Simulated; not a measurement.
# HfO2: energy landscapes, part 2 of 2

This session takes HfO2 and sets out to disturb the structure and relax it again and break the symmetry and see whether a relaxation comes back.

DFT r2SCAN, scalar-relativistic, plane waves, PAW.

### 9 Relaxing from there

Input file input.yaml:

```yaml
crystal:
  lattice:
    - [4.8382036325, 0.0, 0.0]
    - [0.0, 4.8382036325, 0.0]
    - [0.0, 0.0, 3.2203479183]
  atoms:
    - { symbol: Hf, position: [0.0520130369, 0.028657231, 0.0676760112] }
    - { symbol: Hf, position: [0.5110849241, 0.473716138, 0.4611865832] }
    - { symbol: O, position: [0.1982848757, 0.8318268231, 0.5045625155] }
    - { symbol: O, position: [0.268535009, 0.3396207701, -0.0512161915] }
    - { symbol: O, position: [0.6820593397, 0.6942587298, 0.0458681976] }
    - { symbol: O, position: [0.7880228146, 0.1319203079, 0.4719228841] }
basis:
  ecutwfc: 500
kpoints:
  mp_grid: { grid: [6, 6, 8] }
hamiltonian:
  xc: r2scan
scf:
  occupations: { method: gaussian, width: 0.05 }
output:
  forces: true
  stress: true
  eigenvalues: true
relax:
  adjacent_minimum: "off"
  f_tol: 0.01
  max_steps: 80
  cell: { stress_tol: 0.1 }
```

Command:

```bash
dft run input.yaml --threads 1 --pin off --max-ram 2560MiB --backend cpu --events-out ev --progress --plain --runs-dir out
```

The program printed:

```text
Warning: RAYON_NUM_THREADS=1 ignored (pool sized by the plan → 1); use --threads N
Engine: dft, aarch64-unknown-linux-gnu
Pseudopotentials: kind: paw
Pseudopotential: Hf, paw, valence charge 26, recommended cutoff 500 eV (meta_gga), Hf.paw
Pseudopotential: O, paw, valence charge 6, recommended cutoff 500 eV (meta_gga), O.paw
Functional definition: r2SCAN
  parameter k0 = 0.174
  parameter k1 = 0.065
  parameter a1 = 4.9479
  exchange = r2scan_x(k0 = k0, k1 = k1, a1 = a1)
  correlation = r2scan_c
Crystal: 6 atoms, lattice volume = 75.383 Å³
Basis set: ecut = 500 eV, 1931 PW (Γ), exchange–correlation on 144×144×96 points (64 copies of the dense FFT grid, shifted against one another)
Bands: 46, of which v1, the nominal top of the filled ones, is band 38 counted from 1 (37 counted from 0)
Symmetry: 1 space group operations
Space group: P1 (ITA 1), of the structure as read, at distance tolerance 4.2e-5 Å
k-points: 148 of 288 (time reversal used)
Non-local potential: Hf, projectors of the file, l = 0: 3, l = 1: 2, l = 2: 2, l = 3: 3
Non-local potential: O, projectors of the file, l = 0: 2, l = 1: 2, l = 2: 1
PAW form: soft (Blöchl's): semilocal exchange-correlation on the pseudo side does not see the compensation charge
PAW frozen core: Hf, regenerated for the run's functional (the file was generated under x = pbe(κ = 0.804, μ = 0.2195149727645171), c = pbe(β = 0.06672455060314922))
PAW frozen core: O, regenerated for the run's functional (the file was generated under x = pbe(κ = 0.804, μ = 0.2195149727645171), c = pbe(β = 0.06672455060314922))
PAW one-centre angular grid: Hf, 974 points (default); XC on 160 Gauss nodes
PAW one-centre angular grid: O, 302 points (default); XC on 160 Gauss nodes
Initial density: superposition of atomic densities (neutral atoms: chi_scale 0, normalization atom), corrected by the library's trained network
Initial wavefunctions: pseudopotential atomic-orbital guess
Functional: x = r2scan, c = r2scan; τ floored in thin density (d = 2e-4 eV/Å³)
SCF iter   1: F=—  HF=-33750.285840 eV  |F-HF|=—  |Δ(HF+E_count)|=         —  Δρ=1.04e-2  dr2=7.49e-2  dr2_τ=4.46e-1  ethr=1.77e-3  ⟨swp⟩=6.0  Hψ=22996  notcnv=0  defer=88
preconditioner: auto → Resta (q_TF=auto, 2.732 Å⁻¹)  ε∞=4.7  [insulator: Δε(μ)=4.337 eV  Ē_g=18.891 eV  σ=0.050 eV  W_gap=1.00  n_scr=30 (ndim 8)  ℏωp=36.3 eV  f_vac=0.090  D(μ)=0.00/eV (n_scr^D=0)  ε∞_Penn≈4.7]
SCF iter   2: F=—  HF=-33750.361847 eV  |F-HF|=—  |Δ(HF+E_count)|=   7.60e-2  Δρ=5.39e-3  dr2=1.77e-2  dr2_τ=2.88e-3  ethr=9.85e-5  ⟨swp⟩=2.0  Hψ=14558  notcnv=0  defer=242
SCF iter   3: F=—  HF=-33750.359467 eV  |F-HF|=—  |Δ(HF+E_count)|=   2.38e-3  Δρ=3.43e-3  dr2=4.56e-3  dr2_τ=7.81e-4  ethr=2.32e-5  ⟨swp⟩=2.0  Hψ=9847  notcnv=0  defer=242
SCF iter   4: F=—  HF=-33750.359294 eV  |F-HF|=—  |Δ(HF+E_count)|=   1.73e-4  Δρ=9.17e-4  dr2=5.74e-4  dr2_τ=9.75e-5  ethr=6.01e-6  ⟨swp⟩=3.0  Hψ=13355  notcnv=0  defer=242
SCF iter   5: F=—  HF=-33750.359324 eV  |F-HF|=—  |Δ(HF+E_count)|=   2.97e-5  Δρ=2.51e-4  dr2=4.08e-5  dr2_τ=4.76e-6  ethr=7.56e-7  ⟨swp⟩=2.0  Hψ=10799  notcnv=0  defer=242
SCF iter   6: F=—  HF=-33750.359335 eV  |F-HF|=—  |Δ(HF+E_count)|=   1.20e-5  Δρ=1.52e-4  dr2=1.43e-5  dr2_τ=2.18e-6  ethr=5.37e-8  ⟨swp⟩=2.0  Hψ=11189  notcnv=0  defer=242
SCF iter   7: F=—  HF=-33750.359334 eV  |F-HF|=—  |Δ(HF+E_count)|=   1.67e-6  Δρ=3.18e-5  dr2=7.67e-7  dr2_τ=6.97e-8  ethr=1.88e-8  ⟨swp⟩=2.0  Hψ=11006  notcnv=0  defer=242
SCF iter   8: F=—  HF=-33750.359334 eV  |F-HF|=—  |Δ(HF+E_count)|=   2.66e-7  Δρ=1.41e-5  dr2=1.56e-7  dr2_τ=1.19e-8  ethr=1.01e-9  ⟨swp⟩=2.0  Hψ=12190  notcnv=0  defer=242
SCF iter   9: F=-33750.359334 eV  HF=-33750.359334 eV  |F-HF|=4.70e-8  |Δ(HF+E_count)|=   2.42e-8  Δρ=6.42e-6  dr2=2.50e-8  dr2_τ=2.30e-9  ethr=1.32e-10  ⟨swp⟩=10.0  Hψ=27578  notcnv=0
SCF 1 converged in 9 iterations: F = -33750.359334 eV  dr2 = 2.50e-8
relax step   1: F+E_penalty+E_count = -33750.35933401 eV  Δ(F+E_penalty+E_count) = +0.000e0 eV  max|allowed force component| = 4.220e0 eV/Å  Δτ_max = 0.0000 Å  P = +12.165 GPa  Ω = 75.383 Å³  (9 SCF iters, dr2 threshold 1.00e-7 eV, accepted)
Crystal: 6 atoms, lattice volume = 76.423 Å³
Basis set: ecut = 500 eV, 1943 PW (Γ), exchange–correlation on 144×144×96 points (64 copies of the dense FFT grid, shifted against one another)
Initial density: handed on by an earlier stage of this run
Initial wavefunctions: those handed on with the density
iter 1 solved again at ethr=9.78e-4 eV; its pass at ethr=3.10e-3 eV (dr2=7.44e-1 eV) is discarded
SCF iter   1: F=—  HF=-33751.405903 eV  |F-HF|=—  |Δ(HF+E_count)|=         —  Δρ=3.91e-2  dr2=7.49e-1  dr2_τ=6.91e0  ethr=9.78e-4  ⟨swp⟩=1.1  Hψ=37897  notcnv=0
preconditioner: auto → Resta (q_TF=auto, 2.726 Å⁻¹)  ε∞=4.7  [insulator: Δε(μ)=4.718 eV  Ē_g=18.686 eV  σ=0.050 eV  W_gap=1.00  n_scr=30 (ndim 8)  ℏωp=36.0 eV  f_vac=0.105  D(μ)=0.00/eV (n_scr^D=0)  ε∞_Penn≈4.7]
SCF iter   2: F=—  HF=-33752.145629 eV  |F-HF|=—  |Δ(HF+E_count)|=   7.40e-1  Δρ=1.83e-2  dr2=1.23e-1  dr2_τ=2.00e-2  ethr=9.78e-4  ⟨swp⟩=3.1  Hψ=14438  notcnv=0
SCF iter   3: F=—  HF=-33752.137333 eV  |F-HF|=—  |Δ(HF+E_count)|=   8.30e-3  Δρ=5.96e-3  dr2=1.71e-2  dr2_τ=2.73e-3  ethr=1.62e-4  ⟨swp⟩=3.2  Hψ=14034  notcnv=0  defer=28
SCF iter   4: F=—  HF=-33752.136593 eV  |F-HF|=—  |Δ(HF+E_count)|=   7.40e-4  Δρ=2.06e-3  dr2=2.08e-3  dr2_τ=2.83e-4  ethr=2.25e-5  ⟨swp⟩=2.0  Hψ=12126  notcnv=0  defer=29
SCF iter   5: F=—  HF=-33752.137315 eV  |F-HF|=—  |Δ(HF+E_count)|=   7.22e-4  Δρ=5.46e-4  dr2=2.45e-4  dr2_τ=3.75e-5  ethr=2.74e-6  ⟨swp⟩=2.0  Hψ=11552  notcnv=0  defer=29
SCF iter   6: F=—  HF=-33752.137237 eV  |F-HF|=—  |Δ(HF+E_count)|=   7.77e-5  Δρ=3.14e-4  dr2=6.63e-5  dr2_τ=5.84e-6  ethr=3.23e-7  ⟨swp⟩=2.0  Hψ=12403  notcnv=0  defer=29
SCF iter   7: F=—  HF=-33752.137247 eV  |F-HF|=—  |Δ(HF+E_count)|=   9.44e-6  Δρ=1.01e-4  dr2=9.61e-6  dr2_τ=7.22e-7  ethr=8.72e-8  ⟨swp⟩=2.0  Hψ=10545  notcnv=0  defer=29
SCF iter   8: F=—  HF=-33752.137249 eV  |F-HF|=—  |Δ(HF+E_count)|=   2.75e-6  Δρ=3.97e-5  dr2=1.26e-6  dr2_τ=1.23e-7  ethr=1.26e-8  ⟨swp⟩=2.0  Hψ=11226  notcnv=0  defer=29
SCF iter   9: F=-33752.137249 eV  HF=-33752.137250 eV  |F-HF|=3.51e-7  |Δ(HF+E_count)|=   7.44e-8  Δρ=2.39e-5  dr2=3.58e-7  dr2_τ=5.39e-8  ethr=7.89e-10  ⟨swp⟩=6.4  Hψ=29245  notcnv=0
SCF 2 converged in 9 iterations: F = -33752.137249 eV  dr2 = 3.58e-7
relax step   2: F+E_penalty+E_count = -33752.13724920 eV  Δ(F+E_penalty+E_count) = -1.778e0 eV  max|allowed force component| = 1.838e0 eV/Å  Δτ_max = 0.1947 Å  P = +1.133 GPa  Ω = 76.423 Å³  energy of the carried Pulay correction = -5.855e-4 eV  (9 SCF iters, dr2 threshold 6.00e-7 eV, accepted)
Crystal: 6 atoms, lattice volume = 75.420 Å³
Basis set: ecut = 500 eV, 1927 PW (Γ), exchange–correlation on 144×144×96 points (64 copies of the dense FFT grid, shifted against one another)
iter 1 solved again at ethr=2.89e-4 eV; its pass at ethr=3.10e-3 eV (dr2=2.20e-1 eV) is discarded
SCF iter   1: F=—  HF=-33752.056773 eV  |F-HF|=—  |Δ(HF+E_count)|=         —  Δρ=2.33e-2  dr2=2.21e-1  dr2_τ=2.95e0  ethr=2.89e-4  ⟨swp⟩=1.2  Hψ=38247  notcnv=0
preconditioner: auto → Resta (q_TF=auto, 2.732 Å⁻¹)  ε∞=4.7  [insulator: Δε(μ)=4.507 eV  Ē_g=18.771 eV  σ=0.050 eV  W_gap=1.00  n_scr=30 (ndim 8)  ℏωp=36.3 eV  f_vac=0.090  D(μ)=0.00/eV (n_scr^D=0)  ε∞_Penn≈4.7]
SCF iter   2: F=—  HF=-33752.434701 eV  |F-HF|=—  |Δ(HF+E_count)|=   3.78e-1  Δρ=1.15e-2  dr2=4.57e-2  dr2_τ=6.20e-3  ethr=2.89e-4  ⟨swp⟩=3.0  Hψ=14805  notcnv=0
SCF iter   3: F=—  HF=-33752.429760 eV  |F-HF|=—  |Δ(HF+E_count)|=   4.94e-3  Δρ=2.96e-3  dr2=4.16e-3  dr2_τ=6.78e-4  ethr=6.01e-5  ⟨swp⟩=3.0  Hψ=14090  notcnv=0
SCF iter   4: F=—  HF=-33752.430115 eV  |F-HF|=—  |Δ(HF+E_count)|=   3.54e-4  Δρ=1.10e-3  dr2=6.02e-4  dr2_τ=1.04e-4  ethr=5.47e-6  ⟨swp⟩=2.0  Hψ=11919  notcnv=0
SCF iter   5: F=—  HF=-33752.430351 eV  |F-HF|=—  |Δ(HF+E_count)|=   2.37e-4  Δρ=2.86e-4  dr2=5.40e-5  dr2_τ=9.45e-6  ethr=7.92e-7  ⟨swp⟩=2.0  Hψ=11377  notcnv=0
SCF iter   6: F=—  HF=-33752.430371 eV  |F-HF|=—  |Δ(HF+E_count)|=   1.96e-5  Δρ=1.35e-4  dr2=1.03e-5  dr2_τ=1.41e-6  ethr=7.10e-8  ⟨swp⟩=2.0  Hψ=12432  notcnv=0
SCF iter   7: F=—  HF=-33752.430363 eV  |F-HF|=—  |Δ(HF+E_count)|=   8.16e-6  Δρ=5.93e-5  dr2=2.22e-6  dr2_τ=2.07e-7  ethr=1.36e-8  ⟨swp⟩=2.0  Hψ=12352  notcnv=0
SCF iter   8: F=-33752.430364 eV  HF=-33752.430364 eV  |F-HF|=1.73e-7  |Δ(HF+E_count)|=   1.26e-6  Δρ=2.29e-5  dr2=3.67e-7  dr2_τ=5.25e-8  ethr=7.89e-10  ⟨swp⟩=6.5  Hψ=29425  notcnv=0
SCF 3 converged in 8 iterations: F = -33752.430364 eV  dr2 = 3.67e-7
relax step   3: F+E_penalty+E_count = -33752.43036397 eV  Δ(F+E_penalty+E_count) = -2.931e-1 eV  max|allowed force component| = 1.433e0 eV/Å  Δτ_max = 0.1248 Å  P = +1.036 GPa  Ω = 75.420 Å³  energy of the carried Pulay correction = -2.115e-5 eV  (8 SCF iters, dr2 threshold 6.00e-7 eV, accepted)
[... 12 lines left out ...]
relax step   4: F+E_penalty+E_count = -33752.61235757 eV  Δ(F+E_penalty+E_count) = -1.820e-1 eV  max|allowed force component| = 9.531e-2 eV/Å  Δτ_max = 0.1367 Å  P = +1.405 GPa  Ω = 74.945 Å³  energy of the carried Pulay correction = +2.488e-4 eV  (8 SCF iters, dr2 threshold 6.00e-7 eV, accepted)
[... 11 lines left out ...]
relax step   5: F+E_penalty+E_count = -33752.62126226 eV  Δ(F+E_penalty+E_count) = -8.905e-3 eV  max|allowed force component| = 5.696e-3 eV/Å  Δτ_max = 0.0318 Å  P = -0.440 GPa  Ω = 75.530 Å³  energy of the carried Pulay correction = -8.346e-5 eV  (7 SCF iters, dr2 threshold 6.00e-7 eV, accepted)
[... 9 lines left out ...]
relax step   6: F+E_penalty+E_count = -33752.62160284 eV  Δ(F+E_penalty+E_count) = -3.406e-4 eV  max|allowed force component| = 1.207e-3 eV/Å  Δτ_max = 0.0042 Å  P = +0.006 GPa  Ω = 75.388 Å³  energy of the carried Pulay correction = -2.917e-6 eV  (5 SCF iters, dr2 threshold 6.00e-7 eV, accepted)
Initial wavefunctions: pseudopotential atomic-orbital guess (no wavefunctions were taken with the density)
iter 1 solved again at ethr=8.52e-8 eV; its pass at ethr=3.10e-3 eV (dr2=6.47e-5 eV) is discarded
SCF iter   1: F=—  HF=-33752.621609 eV  |F-HF|=—  |Δ(HF+E_count)|=         —  Δρ=1.82e-5  dr2=1.58e-7  dr2_τ=1.99e-8  ethr=8.52e-8  ⟨swp⟩=3.1  Hψ=41398  notcnv=0
preconditioner: auto → Resta (q_TF=auto, 2.732 Å⁻¹)  ε∞=4.7  [insulator: Δε(μ)=4.531 eV  Ē_g=18.810 eV  σ=0.050 eV  W_gap=1.00  n_scr=30 (ndim 8)  ℏωp=36.3 eV  f_vac=0.096  D(μ)=0.00/eV (n_scr^D=0)  ε∞_Penn≈4.7]
SCF iter   2: F=—  HF=-33752.621607 eV  |F-HF|=—  |Δ(HF+E_count)|=   1.70e-6  Δρ=1.27e-5  dr2=8.21e-8  dr2_τ=8.32e-9  ethr=2.08e-10  ⟨swp⟩=2.0  Hψ=12431  notcnv=0
SCF iter   3: F=—  HF=-33752.621607 eV  |F-HF|=—  |Δ(HF+E_count)|=   6.03e-8  Δρ=5.13e-6  dr2=1.86e-8  dr2_τ=2.32e-9  ethr=1.08e-10  ⟨swp⟩=2.0  Hψ=10651  notcnv=0
SCF iter   4: F=—  HF=-33752.621607 eV  |F-HF|=—  |Δ(HF+E_count)|=   9.55e-9  Δρ=1.22e-6  dr2=1.66e-9  dr2_τ=7.58e-11  ethr=2.44e-11  ⟨swp⟩=2.0  Hψ=11244  notcnv=0
SCF iter   5: F=-33752.621607 eV  HF=-33752.621607 eV  |F-HF|=0.00e0  |Δ(HF+E_count)|=  5.97e-10  Δρ=4.35e-7  dr2=1.38e-10  dr2_τ=4.11e-11  ethr=1.00e-12  ⟨swp⟩=3.1  Hψ=26580  notcnv=0
SCF 7 converged in 5 iterations: F = -33752.621607 eV  dr2 = 1.38e-10
relax step   7: F+E_penalty+E_count = -33752.62160707 eV  Δ(F+E_penalty+E_count) = -4.231e-6 eV  max|allowed force component| = 1.140e-3 eV/Å  Δτ_max = 0.0000 Å  P = -0.012 GPa  Ω = 75.388 Å³  stress off target by 3.46e-2 GPa  SCF on the basis re-selected at this cell (its energy is not comparable with the rows above)  (5 SCF iters)
basis re-selected at this cell: Δ(F+E_penalty+E_count) = -4.231e-6 eV, ΔP = -0.018 GPa vs the last step (what re-selecting the basis moved, of the pressure what is left beyond the Pulay correction that the steps carried, after the strain that the cell walked since its last selection, with what the two solves' SCF thresholds leave and, on support functions, any second-order correction that the steps lacked; it is no measure of the basis error at this ecutwfc). This SCF's stress stands 3.46e-2 GPa from its target on what of the cell is left free (relax.cell.stress_tol is 1.00e-1 GPa) and its largest allowed force component is 1.14e-3 eV/Å (relax.f_tol is 1.00e-2 eV/Å): within both
SCF converged after 5 iterations
Free energy (F): -33752.621607 eV
Harris-Foulkes:  -33752.621607 eV  (|F-HF|=0.00e0)
Internal energy: -33752.621607 eV  (E = F + TS)
E sigma→0 (E₀):  -33752.621607 eV
Fermi energy:    14.277894 eV
--- Per-component energies (eV) ---
  E_band       = -182.174552
  E_kinetic    = 1546.753168
  E_local      = -13027.385688  (includes V_loc(G=0)·N_el)
  E_nonlocal   = -2304.023624
  E_hartree    = 5929.534434
  E_xc         = -860.687886
  E_vxc        = -1009.349708  (∫ρ·V_xc dr)
  E_paw        = -14544.266129  (= ΣΔE_a)
  E_vpaw       = 2696.972711  (= ΣTr[D̂ρ^β])
  E_aug_tail   = 0.004044  (compensation charges beyond the density's cutoff)
  E_vtau       = 55.786079  (kinetic-family band-sum trace: ∫τ·v_τ [+ j·A + Jᵃ·Aᵃ] dr)
  E_ewald      = -10493.065205
  E_core_change = 0.515280  (= ΣΔE_core)
  E_smearing   = -0.000000  (= −TS)
  E_closure    = -0.000000  (closes the sum)
  Σ components = -33752.621607   (vs F -33752.621607, Δ=0.00e0)
--- Forces (eV/Å), atoms counted from 1 ---
  atom   1  Hf     0.00034194     0.00056686     0.00082360
  atom   2  Hf    -0.00086893    -0.00062493     0.00053941
  atom   3  O      0.00114013    -0.00088541    -0.00016807
  atom   4  O      0.00013240     0.00112974    -0.00043007
  atom   5  O      0.00008904    -0.00102230    -0.00016743
  atom   6  O     -0.00083484     0.00083544    -0.00059722
  max |Σ_I F_I| component: 6.08e-7 eV/Å
--- Stress (GPa, compression-positive) ---
       -0.023064       0.002531       0.000222
        0.002531      -0.034076      -0.001039
        0.000222      -0.001039       0.020726
  P = ⅓ Tr σ = -0.0121 GPa (-0.121 kbar)
--- Band table (eV; the first three rows and the last of 148) ---
  k-point 0: bands = ["-49.9379", "-49.9277", "-18.2379", "-18.2378", "-17.9261", "-17.9259", "-17.8044", "-17.7438", "-6.5889", "-5.8461", "-4.7487", "-4.7485", "1.6964", "1.6964", "1.7061", "1.7436", "1.7481", "1.7481", "1.7538", "1.7538", "1.7760", "1.7827", "1.8000", "1.8051", "1.8777", "1.8779", "6.5243", "6.9678", "7.7049", "8.4438", "8.4446", "10.1747", "10.1763", "10.3925", "11.3385", "11.6025", "11.6029", "12.0125", "16.5433", "16.6881", "17.7832", "18.1599", "18.1606", "18.9734", "20.4540", "20.9090"]
  k-point 1: bands = ["-49.9345", "-49.9251", "-18.2103", "-18.2101", "-17.9244", "-17.9243", "-17.8985", "-17.8449", "-6.4081", "-5.7151", "-4.8537", "-4.8535", "1.7013", "1.7013", "1.7122", "1.7453", "1.7496", "1.7498", "1.7549", "1.7552", "1.7732", "1.7786", "1.7954", "1.7969", "1.8647", "1.8648", "6.7779", "7.1588", "7.8683", "8.4283", "8.4291", "9.9606", "10.3625", "10.3640", "10.8088", "11.4109", "11.4110", "11.9086", "16.8514", "17.1548", "17.6706", "18.1118", "18.1123", "19.3542", "20.2312", "21.1964"]
  k-point 2: bands = ["-49.9261", "-49.9189", "-18.1388", "-18.1387", "-18.1169", "-18.0797", "-17.9244", "-17.9243", "-5.9634", "-5.4195", "-5.1034", "-5.1033", "1.7147", "1.7148", "1.7325", "1.7445", "1.7512", "1.7516", "1.7597", "1.7601", "1.7662", "1.7691", "1.7739", "1.7985", "1.8347", "1.8347", "7.4387", "7.6154", "8.3420", "8.4955", "8.4963", "9.0711", "9.7912", "10.6781", "10.6793", "10.9365", "10.9368", "11.5406", "17.4692", "17.5195", "18.0245", "18.1974", "18.1979", "19.6404", "20.3675", "21.8780"]
  k-point 147: bands = ["-49.9124", "-49.9120", "-18.3982", "-18.3978", "-17.9950", "-17.9946", "-17.9723", "-17.9719", "-5.5021", "-5.5021", "-5.1054", "-5.1052", "1.7426", "1.7431", "1.7488", "1.7493", "1.7510", "1.7515", "1.7563", "1.7568", "1.7585", "1.7590", "1.7927", "1.7932", "1.8020", "1.8025", "7.9298", "7.9299", "8.0296", "8.0297", "8.8977", "8.8981", "9.9789", "9.9791", "10.9471", "10.9475", "11.5251", "11.5251", "17.6823", "17.6831", "18.4170", "18.4176", "18.9909", "18.9911", "21.9438", "21.9440"]
--- Relaxed structure (6 steps of the walk, 6 accepted, 1 SCFs on fresh bases) ---
  F+E_penalty+E_count = -33752.62160707 eV   max|allowed force component| = 1.140e-3 eV/Å   (the final SCF, on the basis selected at the relaxed cell)
  cell:  # Å, volume = 75.3877 Å³
    - [4.838488688194639, -1.7248028794516994e-5, 1.3916113475451002e-5]
    - [-1.7248028794516994e-5, 4.8387943489174114, 1.8566576872761367e-5]
    - [9.262678974580183e-6, 1.2358065456467533e-5, 3.2199848577164207]
  atoms:
    - { symbol: Hf, position: [2.3234910362303874e-6, -2.7506225255068262e-6, -2.449994047972287e-5] }
    - { symbol: Hf, position: [0.5000104130747941, 0.5000047940443175, 0.49998693241310854] }
    - { symbol: O, position: [0.1948629802908488, 0.8050256526303736, 0.5000043020606191] }
    - { symbol: O, position: [0.30513305681570413, 0.30501322835564143, 1.537171075189332e-5] }
    - { symbol: O, position: [0.6948640721836067, 0.694991408413791, 4.6549446710291795e-6] }
    - { symbol: O, position: [0.80512715414401, 0.1949676670784019, 0.5000132389113293] }
```

It took 16 min on 1 thread of Arm Neoverse V1, shared host; peak memory 0.77 GiB.

Step by step:

```csv
step,energy from step 1 (eV/cell),largest force component (eV/Å),pressure (GPa),volume (Å³)
1,0.0000,4.2204,12.16,75.38
2,-1.7779,1.8384,1.13,76.42
3,-2.0710,1.4327,1.04,75.42
4,-2.2530,0.0953,1.40,74.94
5,-2.2619,0.0057,-0.44,75.53
6,-2.2623,0.0012,0.01,75.39
7,-2.2623,0.0011,-0.01,75.39
```

Step 1 is the start. Step 7 repeats the geometry before it on a plane-wave basis chosen anew for that cell, so its energy need not be comparable with the rows above.

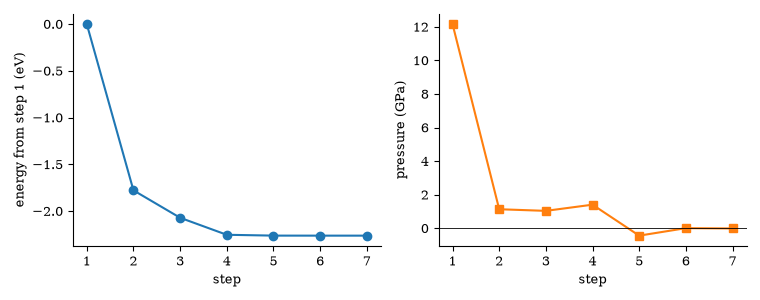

Energy and pressure along the relaxation.

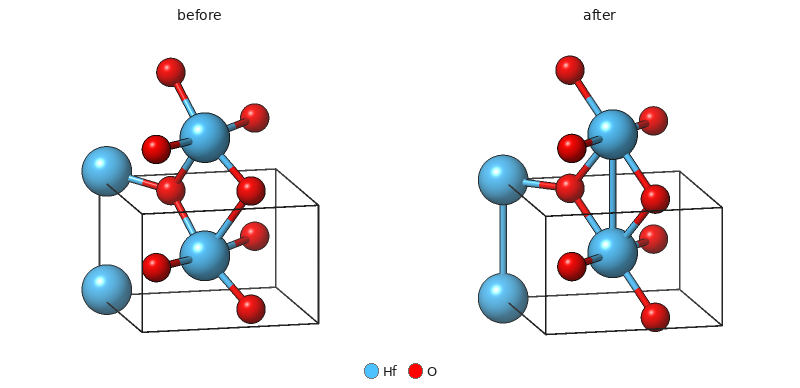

Before and after, at one scale.

|  | before | after | change |
| --- | --- | --- | --- |
| a (Å) | 4.838 | 4.838 | 0.0 % |
| b (Å) | 4.838 | 4.839 | 0.0 % |
| c (Å) | 3.220 | 3.220 | 0.0 % |
| volume (Å³/atom) | 12.56 | 12.56 | 0.0 % |
| shortest distance (Å) | 1.840 | 2.088 | +13.4 % |
| space group (0.01 Å) | P1 | P4_2/mnm | changed |

### 10 Outcome

This closing draws on all 2 parts. Changes of volume or cell count from the first structure of part 1.

```
                                                                         quantity                                            value
                  cost of the disturbance (symmetry broken, then relaxed, step 7)                                   377.0 meV/atom
end of the relaxation, from the reference (symmetry broken, then relaxed, step 7)                                    +0.0 meV/atom
                        final space group (symmetry broken, then relaxed, step 7)  P4_2/mnm (tolerance 0.05 Å; reference P4_2/mnm)
                            volume change (symmetry broken, then relaxed, step 7)                                          +0.01 %
```

**Reading.** Symmetry broken, then relaxed, step 7: the relaxation returns to the undisturbed structure, within 1.5 meV/atom: a sign of a true local minimum against this disturbance. These runs have no spin-orbit coupling; with Hf it would split and shift bands.
